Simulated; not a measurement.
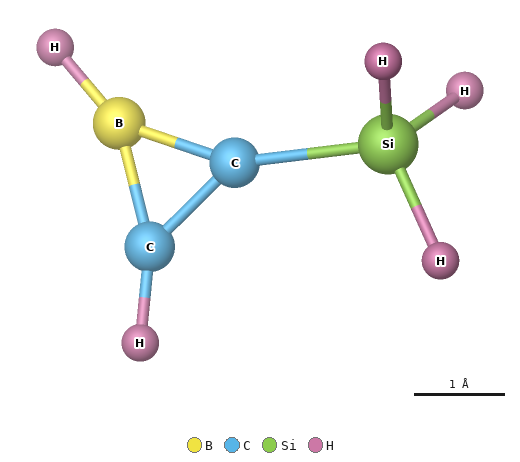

The structure (ball-and-stick view, seen at a tilt).

C2H5BSi: single-point calculation

System: C2H5BSi.
Method: RKS wB97M-V/def2-TZVPP.

The geometry comes from this level: PBE0-D4/def2-TZVP.

Input:
```yaml
crystal:
  periodic: [false, false, false]
  atoms:
    - {symbol: B, position_ang: [1.104521, 1.118659, 1.290596]}
    - {symbol: C, position_ang: [0.144944, 0.338331, 0.474272]}
    - {symbol: C, position_ang: [1.023555, 1.148593, -0.163492]}
    - {symbol: Si, position_ang: [-1.239566, -0.847316, 0.165923]}
    - {symbol: H, position_ang: [1.553595, 1.437988, 2.335778]}
    - {symbol: H, position_ang: [1.253957, 1.420193, -1.185268]}
    - {symbol: H, position_ang: [-1.523797, -0.994007, -1.285908]}
    - {symbol: H, position_ang: [-0.866174, -2.168835, 0.731032]}
    - {symbol: H, position_ang: [-2.454862, -0.345959, 0.856486]}
basis:
  gaussian: {orbitals: def2-TZVPP}
hamiltonian: {xc: {name: wB97M-V}}
```

Hardware: 2 threads of Arm Neoverse V1, 95 GiB of memory available, shared host.

Launched with:
```bash
dft run in.yaml --threads 2 --pin off --events-out ev --progress --plain --max-ram 4352MiB
```

Log:
```
Functional definition: wB97M-V
  name "wB97M-V"
  cite "Mardirossian & Head-Gordon, J. Chem. Phys. 144, 214110 (2016) doi:10.1063/1.4952647"
  cite "Becke, J. Chem. Phys. 107, 8554 (1997) doi:10.1063/1.475007"
  cite "Vydrov & Van Voorhis, J. Chem. Phys. 133, 244103 (2010) doi:10.1063/1.3521275"
  # Of w^i u^j: cxij and so on, Table III.
  parameter omega = 0.3/bohr
  parameter cx = 0.15
  parameter cx01 = 1.007
  parameter cx10 = 0.259
  parameter css00 = 0.443
  parameter css04 = -1.437
  parameter css10 = -4.535
  parameter css20 = -3.390
  parameter css43 = 4.278
  parameter cos00 = 1.000
  parameter cos10 = 1.358
  parameter cos20 = 2.924
  parameter cos21 = -8.812
  parameter cos60 = -1.390
  parameter cos61 = 9.142
  parameter b = 6.0
  parameter c = 0.01
  gx(w, u) = 1 - cx + cx01*u + cx10*w
  gss(w, u) = css00 + css04*u^4 + css10*w + css20*w^2 + css43*w^4*u^3
  gos(w, u) = cos00 + cos10*w + (cos20 + cos21*u)*w^2 + (cos60 + cos61*u)*w^6
  exchange = spin_sum(e_x_unif_sr(omega)*gx(b97_w, b97_u_x)) + cx*exact_x_sr(omega) + exact_x_lr(omega)
  correlation = spin_sum(e_c_pw_mod_same_spin*gss(b97_w, b97_u_same))
      + integral(e_c_pw_mod_opposite_spin*gos(b97_w_opposite, b97_u_opposite)) + vv10(b, c)
1115 factors; their error is unknown
281 factors; integrals over basis functions are off by at most 9.7e-6 eV
mean field evaluation 1: about -10702.7704 eV, gradient 4.1e1 eV
mean field evaluation 2: about -10704.4428 eV, gradient 3.1e1 eV
mean field evaluation 4: about -10706.7530 eV, gradient 1.3e0 eV
mean field evaluation 8: about -10706.7670 eV, gradient 2.2e-2 eV
mean field evaluation 16: about -10706.7639 eV, gradient 6.9e-5 eV
mean field -10706.76387641 eV, -393.4663151530 hartree, gradient 6.9e-5 eV, S^2 0.000000; 0 other end points of the search recorded, 0 dependent functions left out
reference -10706.76393317 eV, -393.4663172388 hartree; 18, 18 occupied and 187, 187 virtual orbitals, 1115 factors
Total energy: -10706.76393317 eV, -393.4663172388 hartree
```

Summary:

```tsv
quantity	value
outcome	converged
total energy	−10706.7639 eV
SCF solution under orbital rotations	stable
wall time	13 s (CPU time 23 s)
peak memory	0.42 GiB
```
